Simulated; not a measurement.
# Ga₂AsP: does the functional matter for S of electrons?

Ga₂AsP (space group R3m, No. 160), a = 3.922 Å and c = 19.226 Å. The same cell, computed in the unnamed code with PBEsol and r²SCAN; rigid bands, constant relaxation time.

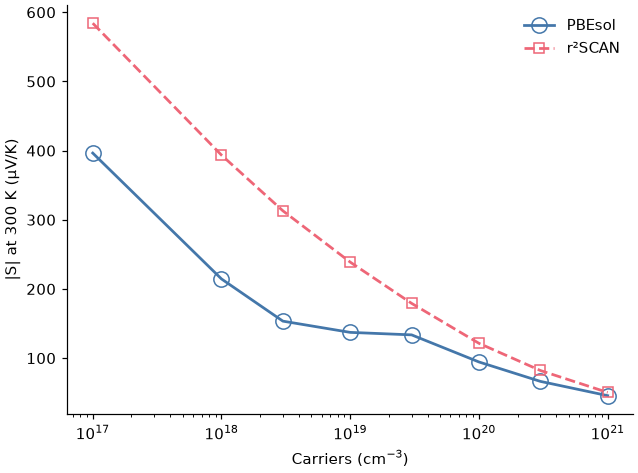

```
functional  gap (eV)  |S| at 10²⁰ cm⁻³ (µV/K)
    PBEsol      0.96                       94
    r²SCAN      1.49                      121
```

At 10²⁰ cm⁻³ |S| of electrons runs from 94 µV/K with PBEsol to 121 µV/K with r²SCAN, so the shape of the band edge depends on the functional. Spin–orbit coupling is left out. The run says nothing on whether this crystal structure is the stable one.

Wall times in the study that this comes from, which may hold more runs than are used here (unnamed code, Ga2AsP, 4 atoms), all on 2 threads of Intel Xeon Platinum 8488C (Sapphire Rapids), shared host:

| run | level | k-mesh | cutoff | dense mesh | runs | wall time |
| --- | --- | --- | --- | --- | --- | --- |
| SCF | PBEsol | 6×6×6 | 420 eV | – | 1 | 3.7 s |
| cell relaxation | PBEsol | 9×9×9 | 420 eV | – | 2 | 21 to 29 s each |
| SCF, dense-mesh levels and bands, from a saved state | PBEsol | 9×9×9 | 420 eV | 18×18×18 | 1 | 38 s |
| SCF and states at listed k-points, from a saved state | PBEsol | 9×9×9 | 420 eV | – | 1 | 16 s |
| SCF | r2SCAN | 9×9×9 | 500 eV | – | 1 | 15 s |
| SCF, dense-mesh levels and bands, from a saved state | r2SCAN | 9×9×9 | 500 eV | 18×18×18 | 1 | 66 s |
| SCF and states at listed k-points, from a saved state | r2SCAN | 9×9×9 | 500 eV | – | 3 | 13 to 32 s each |
